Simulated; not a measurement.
# The band structure of RbBr

RbBr, cubic, space group Fm3̄m (No. 225), with a = 6.854 Å. The bands below were calculated with the PBE functional (a plane-wave cutoff of 420 eV and 6 × 6 × 6 k-points). Dots are the computed points. Zero is the top of the valence band.

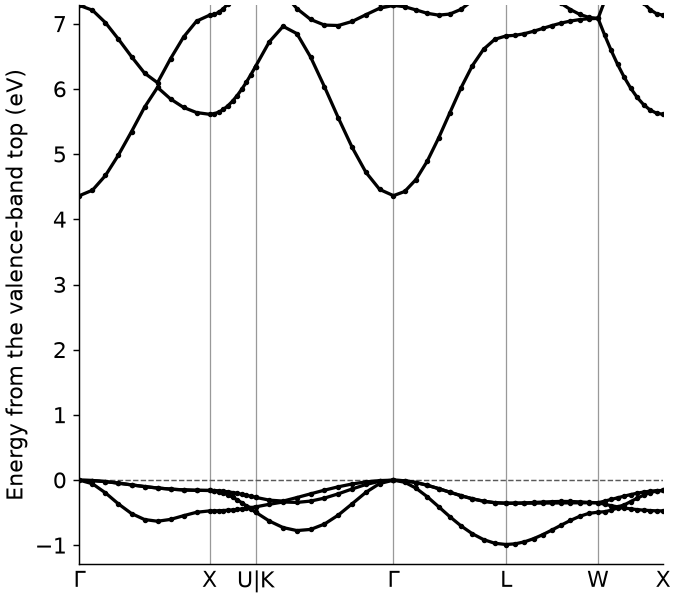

Both band edges lie at Γ on this path. The smallest gap on the path, 4.36 eV, is a vertical one to within 0.01 eV. The uppermost set of filled bands, three in number, spans 1.0 eV on these lines. PBE as a rule gives too small a gap, so the measured one is probably larger. Spin–orbit coupling isn't included.

| point | highest filled (eV) | lowest empty (eV) | difference (eV) |
| --- | --- | --- | --- |
| Γ | 0.00 | 4.36 | 4.36 |
| X | −0.16 | 5.61 | 5.77 |
| U | −0.26 | 6.35 | 6.61 |
| K | −0.26 | 6.35 | 6.61 |
| L | −0.35 | 6.81 | 7.17 |
| W | −0.35 | 7.08 | 7.43 |

Run time: 2 s on 1 × NVIDIA GB200 (shared by up to 2 runs) with 24 threads of Arm Neoverse V2, shared host (SCF and bands, PBE, RbBr, 2 atoms, k-mesh 6×6×6, cutoff 420 eV).
